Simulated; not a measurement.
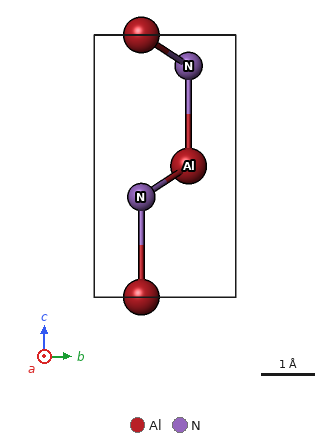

Figure 1. The structure as given in the input (ball-and-stick view of the cell of the calculation, along the a axis). Near neighbours in the crystal (not all of them lie inside the picture): Al has 4 N at 1.90 to 1.91 Å; N has 4 Al at 1.90 to 1.91 Å.

# Geometry relaxation of AlN

AlN (4 atoms in the cell), computed with DFT, PBE, plane-wave PAW, default files, scalar-relativistic, frozen cores, no spin polarisation.

Its volume is 1.02 times that of the source entry. It belongs to a series of runs on one base structure; here: volume scaled by 1.02, ions relaxed.

**Input**
```yaml
crystal:
  lattice:
    - [3.1305966268, 0.0, 0.0]
    - [-1.5652983134, 2.7111762078, 0.0]
    - [0.0, 0.0, 5.0129810936]
  atoms:
    - { symbol: Al, position: [0.6666666667, 0.3333333333, 0.0] }
    - { symbol: Al, position: [0.3333333333, 0.6666666667, 0.5] }
    - { symbol: "N", position: [0.6666666667, 0.3333333333, 0.382] }
    - { symbol: "N", position: [0.3333333333, 0.6666666667, 0.882] }
kpoints:
  mp_grid: { grid: [11, 11, 6] }
scf:
  occupations: { method: fermi_dirac, width: 0.02 }
hamiltonian:
  xc: pbe
  pseudopotentials: { kind: paw, frozen_core: stored }
output:
  forces: true
  stress: true
  populations: true
  efg: { quadrupole_moments_barn: { Al: 0.1466, "N": 0.02044 } }
  write_density: true
  write_potential: true
  elf: true
  volumetric_format: npy
relax:
  f_tol: 0.02
  max_steps: 60
```

Machine: 1 thread of Intel Xeon @ 2.50GHz (Skylake/Cascade Lake), 189 GiB of memory available, shared host.

Launched with:
```bash
dft run input.yaml --threads 1 --pin off --max-ram 3072MiB --backend cpu --events-out ev --progress --plain --runs-dir out
```

**What the program printed**
```
Warning: output.stress: scf.convergence.dr2_threshold = 1e-7 eV (the SCF's general default) is looser than the 4e-10 eV advised for a printed stress (1e-10 eV for each atom of the cell: 4). What an SCF threshold leaves in a stress goes as its square root, and in the free energy as the threshold itself, and one threshold admits the most on a small cell: of the crystals measured, under no hybrid functional and no lock of the moments, on runs that ended without the residual-converged pass, on stresses that held no estimate of that error, the worst erred by over 100 MPa in a component at 1e-7 eV an atom and by under 5 at 1e-10. Every solve of this run answers to scf.convergence.dr2_threshold, and the tensor of one is reported: a single SCF on the reported geometry and on this run's grids (its basis.xc_grid and basis.ecutrho_ratio typed), with scf.convergence.dr2_threshold at 4e-10 eV or tighter, prints it and tightens no other solve. Else set scf.convergence.dr2_threshold to 4e-10 eV or tighter. The threshold is an SCF's pass mark: one that does not reach it within its budget of iterations ends unconverged, or closes short of it on a stop that the run arms, and scf.convergence.dr2_threshold's page says what that costs each kind of run
Engine: dft, x86_64-unknown-linux-gnu
Pseudopotentials: kind: paw
Pseudopotential: Al, paw, valence charge 3, recommended cutoff 420 eV (normal), Al.paw
Pseudopotential: N, paw, valence charge 5, recommended cutoff 420 eV (normal), N.paw
Functional definition: PBE
  parameter kappa = 0.804
  parameter beta = 0.06672455060314922
  exchange = pbe_x(kappa = kappa, mu = beta*pi^2/3)
  correlation = pbe_c(beta = beta)
Crystal: 4 atoms, lattice volume = 42.548 Å³
Basis set: ecut = 420 eV, 833 PW (Γ), exchange–correlation on 48×48×72 points (8 copies of the dense FFT grid, shifted against one another)
Bands: 12, of which v1, the nominal top of the filled ones, is band 8 counted from 1 (7 counted from 0)
Symmetry: 12 space group operations
Space group: P63mc (ITA 186), of the structure as read, at distance tolerance 3.5e-5 Å
k-points: 64 of 726 (time reversal used)
Non-local potential: Al, projectors of the file, l = 0: 2, l = 1: 2, l = 2: 1
Non-local potential: N, projectors of the file, l = 0: 2, l = 1: 2, l = 2: 1
PAW form: soft (Blöchl's): semilocal exchange-correlation on the pseudo side does not see the compensation charge
PAW one-centre angular grid: Al, 110 points (default); XC on 64 Gauss nodes
PAW one-centre angular grid: N, 110 points (default); XC on 64 Gauss nodes
Initial density: superposition of atomic densities (neutral atoms: chi_scale 0, normalization atom), corrected by the library's trained network
Initial wavefunctions: pseudopotential atomic-orbital guess
Functional: x = pbe(κ = 0.804, μ = 0.2195149727645171), c = pbe(β = 0.06672455060314922)
SCF iter   1: F=—  HF=-1848.507786 eV  |F-HF|=—  |Δ(HF+E_count)|=         —  Δρ=8.20e-4  dr2=1.34e-4  ethr=1.77e-3  ⟨swp⟩=6.2  Hψ=5200  notcnv=0
preconditioner: auto → none  [insulator: Δε(μ)=4.028 eV  Ē_g=12.990 eV  σ=0.020 eV  W_gap=1.00  n_scr=8 (ndim 8)  ℏωp=22.8 eV  f_vac=0.000  D(μ)=0.00/eV (n_scr^D=0)  ε∞_Penn≈4.1]
SCF iter   2: F=—  HF=-1848.507868 eV  |F-HF|=—  |Δ(HF+E_count)|=   8.17e-5  Δρ=3.94e-4  dr2=1.96e-5  ethr=8.39e-7  ⟨swp⟩=2.2  Hψ=1862  notcnv=0
iter 3 did not close the SCF: its close was put off for the readings that it lacked (scf_convergence_deferred on its scf_iter line)
SCF iter   3: F=-1848.507952 eV  HF=-1848.507950 eV  |F-HF|=2.27e-6  |Δ(HF+E_count)|=   8.16e-5  Δρ=7.32e-5  dr2=1.01e-6  ethr=1.22e-7  ⟨swp⟩=2.5  Hψ=1292  notcnv=0
iter 4 did not close the SCF: its close was put off for the readings that it lacked (scf_convergence_deferred on its scf_iter line)
SCF iter   4: F=-1848.507952 eV  HF=-1848.507952 eV  |F-HF|=1.16e-8  |Δ(HF+E_count)|=   2.60e-6  Δρ=9.22e-6  dr2=1.58e-8  ethr=6.30e-9  ⟨swp⟩=2.0  Hψ=1253  notcnv=0
iter 5 did not close the SCF: its close was put off for the readings that it lacked (scf_convergence_deferred on its scf_iter line)
SCF iter   5: F=-1848.507952 eV  HF=-1848.507952 eV  |F-HF|=2.84e-10  |Δ(HF+E_count)|=   1.40e-8  Δρ=1.66e-6  dr2=5.99e-10  ethr=9.89e-11  ⟨swp⟩=2.5  Hψ=1269  notcnv=0
SCF iter   6: F=-1848.507952 eV  HF=-1848.507952 eV  |F-HF|=1.09e-11  |Δ(HF+E_count)|=  4.66e-11  Δρ=2.08e-7  dr2=8.09e-12  ethr=3.74e-12  ⟨swp⟩=4.0  Hψ=3679  notcnv=0
SCF 1 converged in 6 iterations: F = -1848.507952 eV  dr2 = 8.09e-12
  greatest PAW one-centre occupation: 0.787 electrons in one spin orbital (limit 2), on the N atom at site 3 (counted from 0), in its partial waves of l = 0
relax step   1: F+E_penalty+E_count = -1848.50795239 eV  Δ(F+E_penalty+E_count) = +0.000e0 eV  max|allowed force component| = 1.512e-2 eV/Å  Δτ_max = 0.0000 Å  (6 SCF iters, dr2 threshold 1.00e-5 eV, accepted)
Initial density: handed on by an earlier stage of this run
Initial wavefunctions: those handed on with the density
iter 1 solved again at ethr=3.00e-11 eV; its pass at ethr=3.10e-3 eV (dr2=4.80e-9 eV) is discarded
SCF iter   1: F=—  HF=-1848.508167 eV  |F-HF|=—  |Δ(HF+E_count)|=         —  Δρ=6.50e-6  dr2=5.79e-9  ethr=3.00e-11  ⟨swp⟩=2.2  Hψ=3598  notcnv=0
preconditioner: auto → none  [insulator: Δε(μ)=4.031 eV  Ē_g=12.992 eV  σ=0.020 eV  W_gap=1.00  n_scr=8 (ndim 8)  ℏωp=22.8 eV  f_vac=0.000  D(μ)=0.00/eV (n_scr^D=0)  ε∞_Penn≈4.1]
SCF iter   2: F=—  HF=-1848.507952 eV  |F-HF|=—  |Δ(HF+E_count)|=   2.14e-4  Δρ=3.35e-6  dr2=1.86e-9  ethr=3.00e-11  ⟨swp⟩=4.2  Hψ=4192  notcnv=0
iter 3 did not close the SCF: its close was put off for the readings that it lacked (scf_convergence_deferred on its scf_iter line)
SCF iter   3: F=-1848.507952 eV  HF=-1848.507952 eV  |F-HF|=3.59e-10  |Δ(HF+E_count)|=  3.68e-10  Δρ=2.20e-6  dr2=7.28e-10  ethr=1.16e-11  ⟨swp⟩=1.0  Hψ=768  notcnv=0
iter 4 did not close the SCF: its close was put off for the readings that it lacked (scf_convergence_deferred on its scf_iter line)
SCF iter   4: F=-1848.507952 eV  HF=-1848.507952 eV  |F-HF|=1.62e-10  |Δ(HF+E_count)|=  2.48e-10  Δρ=1.34e-6  dr2=2.49e-10  ethr=4.55e-12  ⟨swp⟩=1.0  Hψ=768  notcnv=0
iter 5 did not close the SCF: its close was put off for the readings that it lacked (scf_convergence_deferred on its scf_iter line)
SCF iter   5: F=-1848.507952 eV  HF=-1848.507952 eV  |F-HF|=3.89e-11  |Δ(HF+E_count)|=  1.40e-10  Δρ=6.54e-7  dr2=5.88e-11  ethr=1.55e-12  ⟨swp⟩=1.0  Hψ=768  notcnv=0
SCF iter   6: F=-1848.507952 eV  HF=-1848.507952 eV  |F-HF|=1.11e-11  |Δ(HF+E_count)|=  3.21e-11  Δρ=3.51e-7  dr2=1.68e-11  ethr=1.00e-12  ⟨swp⟩=3.7  Hψ=2877  notcnv=0
SCF 2 converged in 6 iterations: F = -1848.507952 eV  dr2 = 1.68e-11
  greatest PAW one-centre occupation: 0.787 electrons in one spin orbital (limit 2), on the N atom at site 2 (counted from 0), in its partial waves of l = 0
relax step   2: F+E_penalty+E_count = -1848.50795239 eV  Δ(F+E_penalty+E_count) = +4.547e-13 eV  max|allowed force component| = 1.512e-2 eV/Å  Δτ_max = 0.0000 Å  (6 SCF iters, accepted)
```

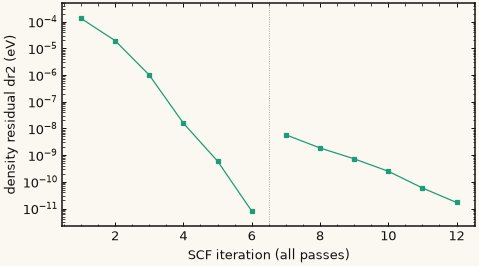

Figure 2. Convergence of the self-consistent field: density residual dr2 against the SCF iteration. The dotted lines part the SCF passes of the relaxation: geometry steps, rejected trials and re-solves on a re-selected basis. The passes take 6 and 6 iterations.

```
NSCF: frozen V_eff on 64 k-points
the band table was solved once a step of the walk had ended and its energy, with any forces and stress, was formed, with the checks that follow a solve (4664 applications of the Hamiltonian). They found nothing against the state; the energy, forces and stress were not computed again (output.eigenvalues in the input reference)
SCF converged after 6 iterations
Free energy (F): -1848.507952 eV
Harris-Foulkes:  -1848.507952 eV  (|F-HF|=1.11e-11)
Internal energy: -1848.507952 eV  (E = F + TS)
E sigma→0 (E₀):  -1848.507952 eV
Fermi energy:    8.982583 eV
--- Per-component energies (eV) ---
  E_band       = 27.959686
  E_kinetic    = 317.384597
  E_local      = -451.475541  (includes V_loc(G=0)·N_el)
  E_nonlocal   = 110.516402
  E_hartree    = 156.608105
  E_xc         = -203.269079
  E_vxc        = -215.404841  (∫ρ·V_xc dr)
  E_paw        = -1190.076287  (= ΣΔE_a)
  E_vpaw       = -46.277336  (= ΣTr[D̂ρ^β])
  E_aug_tail   = 0.000195  (compensation charges beyond the density's cutoff)
  E_ewald      = -588.196345
  E_smearing   = -0.000000  (= −TS)
  E_closure    = 0.000000  (closes the sum)
  Σ components = -1848.507952   (vs F -1848.507952, Δ=0.00e0)
--- Forces (eV/Å), atoms counted from 1 ---
  atom   1  Al     0.00000000     0.00000000     0.01511534
  atom   2  Al    -0.00000000    -0.00000000     0.01511534
  atom   3  N      0.00000000    -0.00000000    -0.01513191
  atom   4  N      0.00000000     0.00000000    -0.01513191
  max |Σ_I F_I| component: 3.31e-5 eV/Å
--- Stress (GPa, compression-positive) ---
        0.091991      -0.000000       0.000000
        0.000000       0.091991       0.000000
        0.000000       0.000000       0.228403
  P = ⅓ Tr σ = 0.1375 GPa (1.375 kbar)
--- PAW observables at the nuclei: V_zz in 10²¹ V/m², potentials from the cell's mean, atoms counted from 1 ---
  atom   1  Al V_zz =    +0.466887   η = 0.0000   by run symmetry: allowed   C_q = +1.6550 MHz
            electrostatic potential = -1230.943936 V   contact ρ = none
  atom   2  Al V_zz =    +0.466887   η = 0.0000   by run symmetry: allowed   C_q = +1.6550 MHz
            electrostatic potential = -1230.943936 V   contact ρ = none
  atom   3  N  V_zz =    -0.013530   η = 0.0000   by run symmetry: allowed   C_q = -0.0067 MHz
            electrostatic potential = -516.389229 V   contact ρ = none
  atom   4  N  V_zz =    -0.013530   η = 0.0000   by run symmetry: allowed   C_q = -0.0067 MHz
            electrostatic potential = -516.389229 V   contact ρ = none
--- Band table (eV; the first three rows and the last of 64) ---
  k-point 0: bands = ["-8.1085", "-6.0240", "1.0577", "6.1013", "6.1013", "6.7440", "6.7440", "6.9622", "10.9933", "13.4620", "17.4214", "17.9812"]
  k-point 1: bands = ["-8.0045", "-6.2235", "1.4184", "6.1419", "6.1419", "6.3584", "6.6989", "6.6989", "11.4949", "13.5277", "17.2474", "17.9512"]
  k-point 2: bands = ["-7.7037", "-6.7003", "2.3684", "5.0779", "6.2551", "6.2551", "6.5766", "6.5766", "12.4535", "13.5858", "16.9702", "17.9547"]
  k-point 63: bands = ["-5.6587", "-5.6587", "2.0713", "2.0713", "3.3681", "3.3681", "6.1519", "6.1519", "13.9386", "13.9386", "15.0923", "15.0923"]
--- Relaxed structure (2 steps of the walk, 2 accepted, 0 SCFs on fresh bases) ---
  F+E_penalty+E_count = -1848.50795239 eV   max|allowed force component| = 1.512e-2 eV/Å
  atoms:
    - { symbol: Al, position: [0.6666666666666666, 0.3333333333333333, 0.0] }
    - { symbol: Al, position: [0.3333333333333333, 0.6666666666666666, 0.5] }
    - { symbol: N, position: [0.6666666666666666, 0.3333333333333333, 0.38200000000000006] }
    - { symbol: N, position: [0.3333333333333333, 0.6666666666666666, 0.8820000000000001] }
--- Löwdin populations: 4 sites ---
  site symbol       q [e]
     0     Al      1.9099
     1     Al      1.9099
     2      N      6.0266
     3      N      6.0266
  spilling = 0.007938 (of n_electrons = 16.000000)
```

**File populations.tsv**
```
# site	symbol	l	j	q
# orbitals = lowdin
# n_electrons = 16.000000
# spilling = 0.007938
0	Al	0_3S	-	0.564742
0	Al	1_3P	-	1.345141
1	Al	0_3S	-	0.564742
1	Al	1_3P	-	1.345141
2	N	0_2S	-	1.403160
2	N	1_2P	-	4.623452
3	N	0_2S	-	1.403160
3	N	1_2P	-	4.623452
```

**File rho_z.tsv**
```
# z_ang	rho[e/angstrom^3]
# format = dft-planar-average/11
# lattice	3.130596627	0.000000000	0.000000000
# lattice	-1.565298313	2.711176208	0.000000000
# lattice	0.000000000	0.000000000	5.012981094
# sites	4
# site	13	1.565298313	0.903725403	0.000000000
# site	13	0.000000000	1.807450805	2.506490547
# site	7	1.565298313	0.903725403	1.914958778
# site	7	0.000000000	1.807450805	4.421449325
0.000000	3.613369e-1
0.139249	2.668279e-1
0.278499	2.004851e-1
0.417748	1.598409e-1
0.556998	1.411540e-1
0.696247	1.397628e-1
0.835497	1.518578e-1
0.974746	1.769197e-1
1.113996	2.189288e-1
1.253245	2.843063e-1
1.392495	3.790054e-1
1.531744	4.973130e-1
1.670994	6.105102e-1
1.810243	6.878668e-1
1.949493	7.171219e-1
2.088742	6.901969e-1
2.227992	6.039989e-1
2.367241	4.813646e-1
2.506491	3.613369e-1
2.645740	2.668279e-1
2.784989	2.004851e-1
2.924239	1.598409e-1
3.063488	1.411540e-1
3.202738	1.397628e-1
3.341987	1.518578e-1
3.481237	1.769197e-1
3.620486	2.189288e-1
3.759736	2.843063e-1
3.898985	3.790054e-1
4.038235	4.973130e-1
4.177484	6.105102e-1
4.316734	6.878668e-1
4.455983	7.171219e-1
4.595233	6.901969e-1
4.734482	6.039989e-1
4.873732	4.813646e-1
```

**File v_z.tsv**
```
# z_ang	v_es[eV]	v_tot[eV]
# format = dft-planar-average/11
# xc	pbe
# density_cutoff_ev	1680
# datasets	Al=:simpson_from_first_knot:soft	N=:simpson_from_first_knot:soft
# lattice	3.130596627	0.000000000	0.000000000
# lattice	-1.565298313	2.711176208	0.000000000
# lattice	0.000000000	0.000000000	5.012981094
# sites	4
# site	13	1.565298313	0.903725403	0.000000000
# site	13	0.000000000	1.807450805	2.506490547
# site	7	1.565298313	0.903725403	1.914958778
# site	7	0.000000000	1.807450805	4.421449325
0.000000	1.810059e0	-1.039888e1
0.139249	2.844580e0	-8.517512e0
0.278499	3.268252e0	-7.111050e0
0.417748	3.710279e0	-5.620508e0
0.556998	4.560376e0	-3.929207e0
0.696247	5.894981e0	-2.318268e0
0.835497	7.430897e0	-8.308386e-1
0.974746	8.628974e0	1.288888e-1
1.113996	9.176073e0	2.678654e-1
1.253245	8.715350e0	-7.986043e-1
1.392495	6.980610e0	-3.309564e0
1.531744	4.281825e0	-6.739408e0
1.670994	1.172911e0	-1.046422e1
1.810243	-1.527520e0	-1.366000e1
1.949493	-3.017077e0	-1.560783e1
2.088742	-2.977314e0	-1.594068e1
2.227992	-1.701610e0	-1.476769e1
2.367241	1.243579e-1	-1.267029e1
2.506491	1.810059e0	-1.039888e1
2.645740	2.844580e0	-8.517512e0
2.784989	3.268252e0	-7.111050e0
2.924239	3.710279e0	-5.620508e0
3.063488	4.560376e0	-3.929207e0
3.202738	5.894981e0	-2.318268e0
3.341987	7.430897e0	-8.308386e-1
3.481237	8.628974e0	1.288888e-1
3.620486	9.176073e0	2.678654e-1
3.759736	8.715350e0	-7.986043e-1
3.898985	6.980610e0	-3.309564e0
4.038235	4.281825e0	-6.739408e0
4.177484	1.172911e0	-1.046422e1
4.316734	-1.527520e0	-1.366000e1
4.455983	-3.017077e0	-1.560783e1
4.595233	-2.977314e0	-1.594068e1
4.734482	-1.701610e0	-1.476769e1
4.873732	1.243579e-1	-1.267029e1
```

**Trajectory as extended XYZ (Å, eV, eV/Å), 2 frames, from step=1 to step=2**
```
4
Lattice="3.1306 0.0000 0.0000 -1.5653 2.7112 0.0000 0.0000 0.0000 5.0130" Properties=species:S:1:pos:R:3:forces:R:3 step=1 energy=-1848.50795
Al    1.5653    0.9037    0.0000    0.0000   0.0000   0.0151
Al    0.0000    1.8075    2.5065    0.0000   0.0000   0.0151
N     1.5653    0.9037    1.9150    0.0000   0.0000  -0.0151
N     0.0000    1.8075    4.4214    0.0000   0.0000  -0.0151
4
Lattice="3.1306 0.0000 0.0000 -1.5653 2.7112 0.0000 0.0000 0.0000 5.0130" Properties=species:S:1:pos:R:3:forces:R:3 step=2 energy=-1848.50795
Al    1.5653    0.9037    0.0000    0.0000   0.0000   0.0151
Al    0.0000    1.8075    2.5065    0.0000   0.0000   0.0151
N     1.5653    0.9037    1.9150    0.0000   0.0000  -0.0151
N     0.0000    1.8075    4.4214    0.0000   0.0000  -0.0151
```

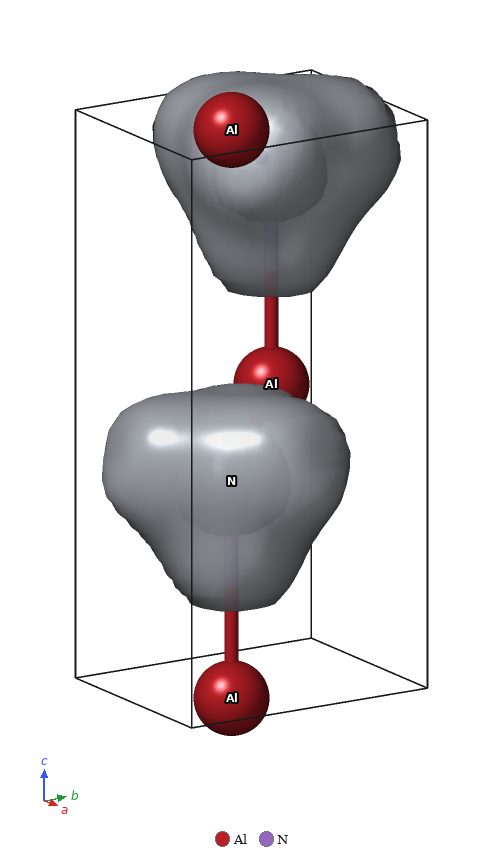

Figure 3. Isosurface of the electron localisation function at 0.75 (grey), seen slightly off an axis. Core shells and regions of very low density are left out. Sticks mark near contacts. The outline is the cell set on symmetry axes. Core electrons are frozen (PAW), so the fields are smoothed inside the atomic spheres.

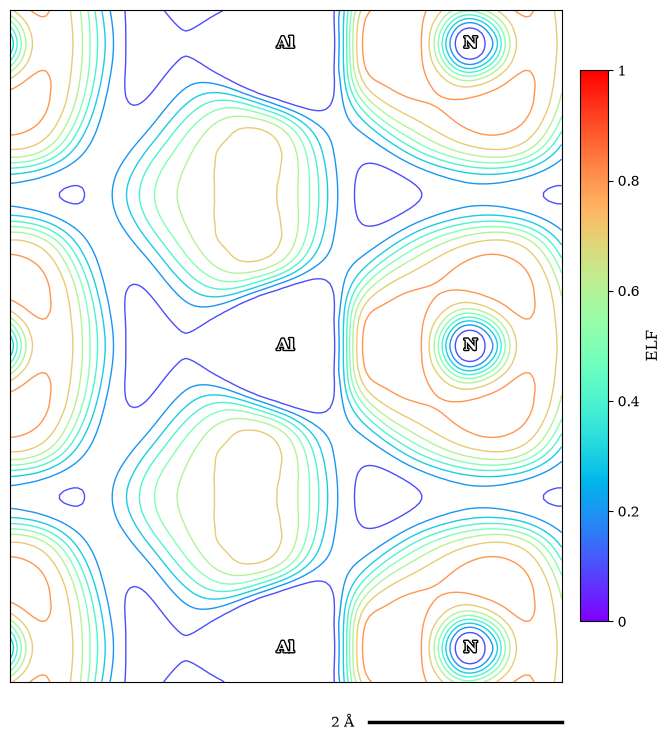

Figure 4. Electron localisation function on the (11̄0) plane of the conventional cell. Atoms in the plane: Al and N. Al–N (1.91 Å): the ELF is about 0.85 at the midpoint.

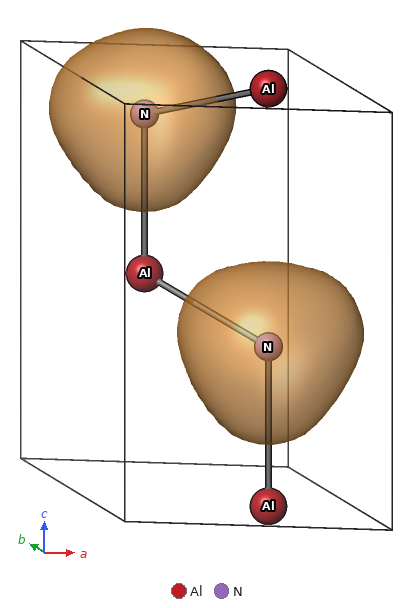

Figure 5. Isosurface of the valence pseudo-density at 0.4 e/Å³ (orange), seen at an oblique angle. Sticks mark near contacts. The outline is the cell set on symmetry axes. At this value the density breaks into separate islands; it holds about 65 % of the electrons treated as valence. On the grid the lowest density along these lines, outside the cores, is 0.56 e/Å³ (Al–N, 1.90 Å).

**Key numbers**

- outcome: converged
- space group (tolerance 0.01 Å): P6₃mc (186)
- electrons treated: 16
- free energy: −1848.5080 eV
- Fermi energy: 8.983 eV
- gap on the k-point mesh: 4.03 eV
- pressure: 0.14 GPa
- final volume: 42.55 Å³
- field gradient V_zz (10²¹ V/m²): Al 0.47, Al 0.47, N −0.0135, N −0.0135
- largest force (length of the vector) at the end, held atoms and coordinates included: 0.015 eV/Å
- final cell: a = 3.131 Å, b = 3.131 Å, c = 5.013 Å, α = 90.00°, β = 90.00°, γ = 120.00°
- wall time: 19 s
- peak memory: 0.37 GiB

**Notes**

Warnings of the run: the SCF threshold is looser than advised for the printed stress.
